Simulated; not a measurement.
# BN: a line through an energy map, part 2 of 2

Aim: follow the energy of BN (R3m, No. 160; 2 atoms in the cell) along one coordinate, amplitude of mode 4 (748 cm⁻¹), with the other held at amplitude of mode 6 (1356 cm⁻¹) = −0.04 Å.

DFT PBE+D3(BJ), scalar-relativistic, plane waves, PAW.

## (7) The run at (0.041 Å, −0.04 Å)

input.yaml

```yaml
crystal:
  lattice:
    - [1.2528150304, 0.723313095, 3.2955578494]
    - [-1.2528150304, 0.723313095, 3.2955578494]
    - [0.0, -1.4466261901, 3.2955578494]
  atoms:
    - { symbol: B, position: [0.9854081968, 1.01305874, 1.01305874] }
    - { symbol: "N", position: [0.3437639639, 0.3224244642, 0.3224244642] }
basis:
  ecutwfc: 520.0
kpoints:
  mp_grid: { grid: [12, 12, 12] }
hamiltonian:
  xc: pbe
  pseudopotentials: { kind: paw, paw: { folder: soft_1 } }
  dispersion: d3bj
scf:
  occupations: { method: gaussian, width: 0.05 }
output:
  forces: true
  stress: true
  eigenvalues: true
  write_density: true
  write_potential: true
  elf: true
  volumetric_format: npy
```

Command:

```console
$ dft run input.yaml --threads 1 --pin off --max-ram 2048MiB --backend cpu --events-out ev --progress --plain --runs-dir out
```

Standard output:

```text
Warning: RAYON_NUM_THREADS=1 ignored (pool sized by the plan → 1); use --threads N
basis.fft_grid_basis auto: the FFT boxes are laid along the combinations [[1, -1, 0], [0, 1, 0], [0, -1, 1]] of the cell's own vectors, 2.506, 3.599 and 2.506 Å long. The dense box has 20×27×20 points. Along the cell's own vectors, as sized, it would have 27×27×27, 1.82 times as many. Of the 2 symmetry operations that the crystal satisfies within crystal.symmetry.tolerance (time reversal apart; of a slab, those that keep its plane) the dense box along the cell's own vectors carries 2, and the one as laid loses 1 of those. basis.fft_grid_basis: typed keeps the cell's own vectors: state it where this run's energies or levels are differenced outside the engine with another run's, or held beside a run that keeps those vectors. Those combinations have planes normal to reciprocal vector 3, as the cell's own vectors have. Each planar average written beside output.write_density, output.write_potential has a row for each plane of the box: 20. The volumetric files lie along those combinations, not along the cell's own vectors: a cube or XSF file states them, and fields.json those of NumPy files.
Engine: dft, x86_64-unknown-linux-gnu
Pseudopotentials: kind: paw
Pseudopotential: B, paw, valence charge 3, recommended cutoff 420 eV (normal), <dir>
Pseudopotential: N, paw, valence charge 5, recommended cutoff 420 eV (normal), <dir>
Functional definition: PBE
  parameter kappa = 0.804
  parameter beta = 0.06672455060314922
  exchange = pbe_x(kappa = kappa, mu = beta*pi^2/3)
  correlation = pbe_c(beta = beta)
Crystal: 2 atoms, lattice volume = 17.918 Å³
Basis set: ecut = 520 eV, 499 PW (Γ), FFT grids on a1−a2, a2, −a2+a3, exchange–correlation on 40×54×40 points (8 copies of the dense FFT grid, shifted against one another)
Bands: 8, of which v1, the nominal top of the filled ones, is band 4 counted from 1 (3 counted from 0)
Symmetry: 2 space group operations
Space group: Cm (ITA 8), of the structure as read, at distance tolerance 2.6e-5 Å
k-points: 476 of 1728 (time reversal used)
Non-local potential: B, projectors of the file, l = 0: 2, l = 1: 2, l = 2: 1
Non-local potential: N, projectors of the file, l = 0: 2, l = 1: 2, l = 2: 1
PAW form: soft (Blöchl's): semilocal exchange-correlation on the pseudo side does not see the compensation charge
PAW one-centre angular grid: B, 110 points (default); XC on 64 Gauss nodes
PAW one-centre angular grid: N, 110 points (default); XC on 64 Gauss nodes
Initial density: superposition of atomic densities (chi_scale 0.1, normalization cell, long waves kept (reshape's long-wave potential 0.01 eV rms))
Initial wavefunctions: pseudopotential atomic-orbital guess
Functional: x = pbe(κ = 0.804, μ = 0.2195149727645171), c = pbe(β = 0.06672455060314922)
SCF iter   1: F=—  HF=-543.903640 eV  |F-HF|=—  |Δ(HF+E_count)|=         —  Δρ=1.48e-1  dr2=3.85e0  ethr=3.10e-3  ⟨swp⟩=4.2  Hψ=25701  notcnv=0
preconditioner: auto → none  [insulator: Δε(μ)=5.214 eV  Ē_g=19.706 eV  σ=0.050 eV  W_gap=1.00  n_scr=2 (ndim 8)  ℏωp=24.8 eV  f_vac=0.000  D(μ)=0.00/eV (n_scr^D=0)  ε∞_Penn≈2.6]
SCF iter   2: F=—  HF=-542.687604 eV  |F-HF|=—  |Δ(HF+E_count)|=    1.22e0  Δρ=7.12e-2  dr2=4.97e-1  ethr=3.10e-3  ⟨swp⟩=3.0  Hψ=12968  notcnv=0
SCF iter   3: F=—  HF=-542.560792 eV  |F-HF|=—  |Δ(HF+E_count)|=   1.27e-1  Δρ=2.37e-2  dr2=5.81e-2  ethr=3.10e-3  ⟨swp⟩=2.3  Hψ=8517  notcnv=0
SCF iter   4: F=—  HF=-542.553767 eV  |F-HF|=—  |Δ(HF+E_count)|=   7.03e-3  Δρ=8.37e-3  dr2=6.95e-3  ethr=7.26e-4  ⟨swp⟩=2.0  Hψ=7100  notcnv=0
SCF iter   5: F=—  HF=-542.553550 eV  |F-HF|=—  |Δ(HF+E_count)|=   2.17e-4  Δρ=1.26e-3  dr2=1.48e-4  ethr=8.69e-5  ⟨swp⟩=2.8  Hψ=7199  notcnv=0
SCF iter   6: F=—  HF=-542.553583 eV  |F-HF|=—  |Δ(HF+E_count)|=   3.29e-5  Δρ=1.36e-4  dr2=1.66e-6  ethr=1.85e-6  ⟨swp⟩=2.0  Hψ=5740  notcnv=0
SCF iter   7: F=—  HF=-542.553585 eV  |F-HF|=—  |Δ(HF+E_count)|=   2.09e-6  Δρ=1.25e-5  dr2=2.52e-8  ethr=1.25e-9  ⟨swp⟩=10.2  Hψ=28112  notcnv=0
SCF iter   8: F=-542.553585 eV  HF=-542.553585 eV  |F-HF|=6.53e-11  |Δ(HF+E_count)|=   6.67e-9  Δρ=2.52e-6  dr2=6.49e-10  ethr=3.15e-10  ⟨swp⟩=5.0  Hψ=18438  notcnv=0
SCF 1 converged in 8 iterations: F = -542.553585 eV  dr2 = 6.49e-10
SCF converged after 8 iterations
Free energy (F): -542.553585 eV
Harris-Foulkes:  -542.553585 eV  (|F-HF|=6.53e-11)
Internal energy: -542.553585 eV  (E = F + TS)
E sigma→0 (E₀):  -542.553585 eV
Fermi energy:    6.698138 eV
--- Per-component energies (eV) ---
  E_band       = -18.402106
  E_kinetic    = 181.382275
  E_local      = -325.624212  (includes V_loc(G=0)·N_el)
  E_nonlocal   = 43.254192
  E_hartree    = 109.920908
  E_xc         = -91.975359
  E_vxc        = -113.438019  (∫ρ·V_xc dr)
  E_paw        = -207.062597  (= ΣΔE_a)
  E_vpaw       = -23.818320  (= ΣTr[D̂ρ^β])
  E_aug_tail   = -0.000025  (compensation charges beyond the density's cutoff)
  E_ewald      = -252.164070
  E_disp       = -0.284696  (pairwise vdW)
  E_smearing   = -0.000000  (= −TS)
  E_closure    = -0.000000  (closes the sum)
  Σ components = -542.553585   (vs F -542.553585, Δ=0.00e0)
--- Forces (eV/Å), atoms counted from 1 ---
  atom   1  B      2.79002790     1.61082336    -0.87665121
  atom   2  N     -2.79003339    -1.61082653     0.87666103
  max |Σ_I F_I| component: 9.83e-6 eV/Å
--- Stress (GPa, compression-positive) ---
        7.261946       7.482653       1.818214
        7.482653      -1.378278       1.049746
        1.818213       1.049746      -1.022943
  P = ⅓ Tr σ = 1.6202 GPa (16.202 kbar)
--- Band table (eV; the first three rows and the last of 476) ---
  k-point 0: bands = ["-12.9860", "0.7615", "2.7406", "4.3382", "9.9826", "15.3822", "17.4657", "17.9572"]
  k-point 1: bands = ["-12.8469", "0.9014", "2.4256", "3.8107", "10.2670", "15.4715", "17.4778", "18.0346"]
  k-point 2: bands = ["-12.4372", "1.2511", "1.4973", "2.7293", "10.9788", "15.5584", "16.4318", "19.3906"]
  k-point 475: bands = ["-12.6756", "-1.4398", "2.7213", "4.3121", "15.0234", "15.3240", "16.7844", "17.9013"]
```

Run time: 11 s. Hardware: 1 thread of Intel Xeon Platinum 8488C (Sapphire Rapids), shared host; peak memory 0.46 GiB.

Axes a, b and c in the maps are those of this run's conventional cell (a, b, c = 4.340, 2.506, 3.599 Å).

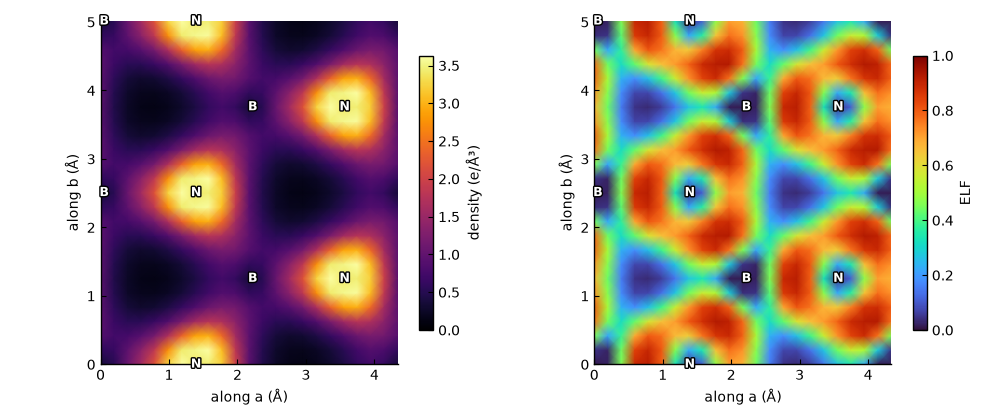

Density (left) and ELF (right) in a lattice plane of the grid's cell (edges 4.34 and 2.51 Å, at 0.012 of the third edge), which holds B and N. Only atoms in the plane are labelled. Both are smooth fields of the valence electrons: close to the nuclei they are not physical.

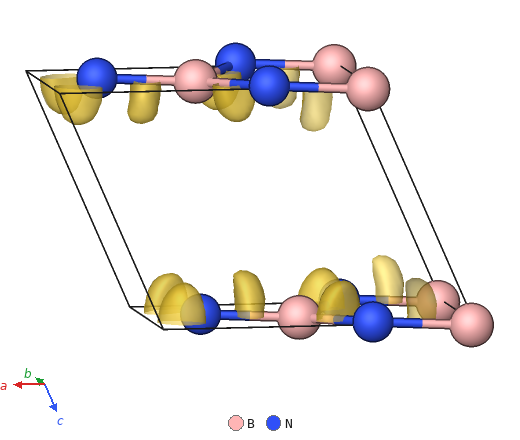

Surface of ELF = 0.85, drawn in one cell.

Maxima of ELF outside the ion cores: 0.93 on the N–B line, 0.7 Å from N.

Energy on the map's scale: 143 meV.

## (8) The run at (0.123 Å, −0.04 Å)

input.yaml, as its differences from that of step 7:

```diff
@@ -6,4 +6,4 @@
   atoms:
-    - { symbol: B, position: [0.9854081968, 1.01305874, 1.01305874] }
-    - { symbol: "N", position: [0.3437639639, 0.3224244642, 0.3224244642] }
+    - { symbol: B, position: [0.9937021896, 1.0213527329, 1.0213527329] }
+    - { symbol: "N", position: [0.337363017, 0.3160235173, 0.3160235173] }
 basis:
@@ -22,5 +22 @@
   eigenvalues: true
-  write_density: true
-  write_potential: true
-  elf: true
-  volumetric_format: npy
```

Command:

```console
$ dft run input.yaml --threads 1 --pin off --max-ram 2048MiB --backend cpu --events-out ev --progress --plain --runs-dir out
```

Standard output, shortened:

```text
Warning: RAYON_NUM_THREADS=1 ignored (pool sized by the plan → 1); use --threads N
[...]
Pseudopotentials: kind: paw
Pseudopotential: B, paw, valence charge 3, recommended cutoff 420 eV (normal), <dir>
Pseudopotential: N, paw, valence charge 5, recommended cutoff 420 eV (normal), <dir>
Functional definition: PBE
[...]
Crystal: 2 atoms, lattice volume = 17.918 Å³
Basis set: ecut = 520 eV, 499 PW (Γ), FFT grids on a1−a3, a2−a3, a3, exchange–correlation on 40×40×54 points (8 copies of the dense FFT grid, shifted against one another)
Bands: 8, of which v1, the nominal top of the filled ones, is band 4 counted from 1 (3 counted from 0)
Symmetry: 2 space group operations
Space group: Cm (ITA 8), of the structure as read, at distance tolerance 2.6e-5 Å
k-points: 476 of 1728 (time reversal used)
[...]
SCF iter   1: F=—  HF=-543.590133 eV  |F-HF|=—  |Δ(HF+E_count)|=         —  Δρ=1.45e-1  dr2=3.77e0  ethr=3.10e-3  ⟨swp⟩=4.1  Hψ=25688  notcnv=0
[...]
SCF iter   8: F=-542.297874 eV  HF=-542.297874 eV  |F-HF|=9.85e-11  |Δ(HF+E_count)|=   1.32e-8  Δρ=9.33e-7  dr2=6.63e-11  ethr=1.97e-10  ⟨swp⟩=2.1  Hψ=12730  notcnv=0
[...]
SCF converged after 8 iterations
Free energy (F): -542.297874 eV
[...]
E sigma→0 (E₀):  -542.297874 eV
Fermi energy:    6.674293 eV
[...]
--- Forces (eV/Å), atoms counted from 1 ---
  atom   1  B      2.54351550     1.46849936    -2.65004662
  atom   2  N     -2.54351709    -1.46850028     2.65004336
[...]
--- Stress (GPa, compression-positive) ---
        5.048483       6.165268       4.901390
        6.165268      -2.070555       2.829819
        4.901388       2.829818      -7.625842
  P = ⅓ Tr σ = -1.5493 GPa (-15.493 kbar)
--- Band table (eV; the first three rows and the last of 476) ---
  k-point 0: bands = ["-12.8867", "0.9292", "3.0985", "4.6270", "9.2668", "15.3869", "17.3057", "18.0992"]
[...]
```

Wall time 7.5 s (1 thread of Intel Xeon Platinum 8488C (Sapphire Rapids), shared host); peak memory 0.47 GiB.

That is 399 meV from the zero.

## (9) Changing settings: mp_grid.grid [15, 15, 15], preconditioner resta, ecutwfc left out

input.yaml, as its differences from that of step 8:

```diff
@@ -8,6 +8,4 @@
     - { symbol: "N", position: [0.337363017, 0.3160235173, 0.3160235173] }
-basis:
-  ecutwfc: 520.0
 kpoints:
-  mp_grid: { grid: [12, 12, 12] }
+  mp_grid: { grid: [15, 15, 15] }
 hamiltonian:
@@ -18,5 +16,6 @@
   occupations: { method: gaussian, width: 0.05 }
+  mixing: { preconditioner: resta }
 output:
   forces: true
+  eigenvalues: true
   stress: true
-  eigenvalues: true
```

Command:

```console
$ dft run input.yaml --threads 1 --pin off --max-ram 2048MiB --backend cpu --events-out ev --progress --plain --runs-dir out
```

Standard output, shortened:

```text
Warning: RAYON_NUM_THREADS=1 ignored (pool sized by the plan → 1); use --threads N
[...]
Pseudopotentials: kind: paw
Pseudopotential: B, paw, valence charge 3, recommended cutoff 420 eV (normal), <dir>
Pseudopotential: N, paw, valence charge 5, recommended cutoff 420 eV (normal), <dir>
Functional definition: PBE
[...]
Crystal: 2 atoms, lattice volume = 17.918 Å³
Basis set: ecut = 420 eV, 347 PW (Γ), FFT grids on a1−a3, a2−a3, a3, exchange–correlation on 36×36×50 points (8 copies of the dense FFT grid, shifted against one another)
Bands: 8, of which v1, the nominal top of the filled ones, is band 4 counted from 1 (3 counted from 0)
Symmetry: 2 space group operations
Space group: Cm (ITA 8), of the structure as read, at distance tolerance 2.6e-5 Å
k-points: 904 of 3375 (time reversal used)
[...]
SCF iter   1: F=—  HF=-543.586548 eV  |F-HF|=—  |Δ(HF+E_count)|=         —  Δρ=1.45e-1  dr2=3.76e0  ethr=3.10e-3  ⟨swp⟩=4.2  Hψ=48605  notcnv=0
[...]
SCF iter   7: F=-542.294947 eV  HF=-542.294947 eV  |F-HF|=3.26e-8  |Δ(HF+E_count)|=   8.00e-7  Δρ=1.31e-5  dr2=1.99e-8  ethr=1.25e-9  ⟨swp⟩=6.9  Hψ=41698  notcnv=0
[...]
SCF converged after 7 iterations
Free energy (F): -542.294947 eV
[...]
E sigma→0 (E₀):  -542.294947 eV
Fermi energy:    6.700364 eV
[...]
--- Forces (eV/Å), atoms counted from 1 ---
  atom   1  B      2.54389420     1.46871800    -2.65031778
  atom   2  N     -2.54387807    -1.46870869     2.65039224
[...]
--- Stress (GPa, compression-positive) ---
        5.023200       6.165342       4.901844
        6.165342      -2.095924       2.830081
        4.901842       2.830080      -7.631527
  P = ⅓ Tr σ = -1.5681 GPa (-15.681 kbar)
--- Band table (eV; the first three rows and the last of 904) ---
  k-point 0: bands = ["-12.8871", "0.9297", "3.0986", "4.6273", "9.2662", "15.3866", "17.3054", "18.0988"]
[...]
```

Run time: 9.7 s. Hardware: 1 thread of Intel Xeon Platinum 8488C (Sapphire Rapids), shared host; peak memory 0.53 GiB.

| run | ending | energy change | pressure (GPa) | gap (eV) | force (eV/Å) | cycles | time |
| --- | --- | --- | --- | --- | --- | --- | --- |
| step 8 | converged | 0 | -1.5 | 3.77 | 3.96 | 8 | 7.5 s |
| variant | converged | +1.5 meV/atom | -1.6 | 3.81 | 3.96 | 7 | 9.7 s |

Changing the k-point mesh, mixing and cutoff moves the energy by +1.5 meV/atom, and the gap on the mesh goes from 3.77 to 3.81 eV. More than one kind of setting changed, and this run alone doesn't tell their shares apart. A gap read on a mesh depends on which points the mesh holds, and a coarse mesh shifts the density too.

## (10) The line in numbers

This closing draws on all 2 parts.

```
amplitude of mode 4 (748 cm⁻¹), largest displacement (Å)  step  energy (meV)  slope (meV per Å)  pressure (GPa)  band gap on the k-mesh (eV)  largest force on an atom (eV/Å)
                                                  −0.123     3           403              −4780           −1.16                         3.32                             3.99
                                                  −0.082     4           240              −3153            0.64                         3.48                             3.59
                                                  −0.041     5           143              −1565            1.74                         3.60                             3.34
                                                   0.000     6           111                 −2            2.08                         3.70                             3.26
                                                   0.041     7           143               1553            1.62                         3.76                             3.34
                                                   0.082     –           239               3115            0.39                         3.78                             3.57
                                                   0.123     8           399               4695           −1.55                         3.77                             3.96
```

Energies count from the relaxed high-symmetry cell. Rows without a step come from runs not printed here or follow by symmetry. Slopes come from the forces (and the stress, where the cell changes), not from differences of energies.

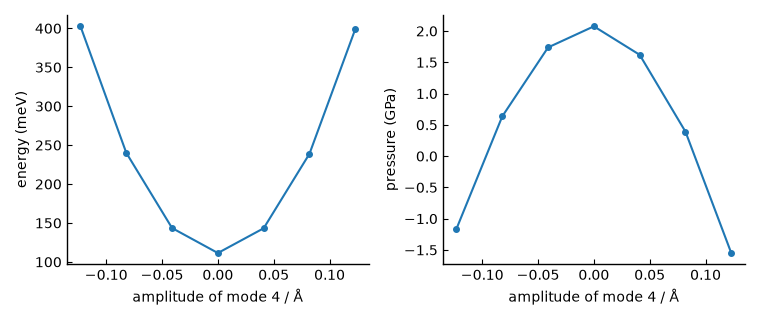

Energy and pressure along the line.

| run | outcome |
| --- | --- |
| step 9, run with mp_grid.grid [15, 15, 15], preconditioner resta, ecutwfc left out (against step 8) | +1.5 meV/atom; the gap on the mesh goes from 3.77 to 3.81 eV |

**Reading.** Along the line the energy is lowest at 0.000 Å, 111 meV from the zero. A fit to energies and slopes at the lowest point and its two neighbours puts the minimum at 0.0000 Å, with a curvature of about 38000 meV per Å². The highest point computed, at −0.123 Å, lies 291 meV above the lowest. This is one cut through a surface in two coordinates; the map's lowest point lies off it.

These are semilocal Kohn-Sham gaps, which aren't the measured quantity. Such gaps usually fall short of the measured ones.
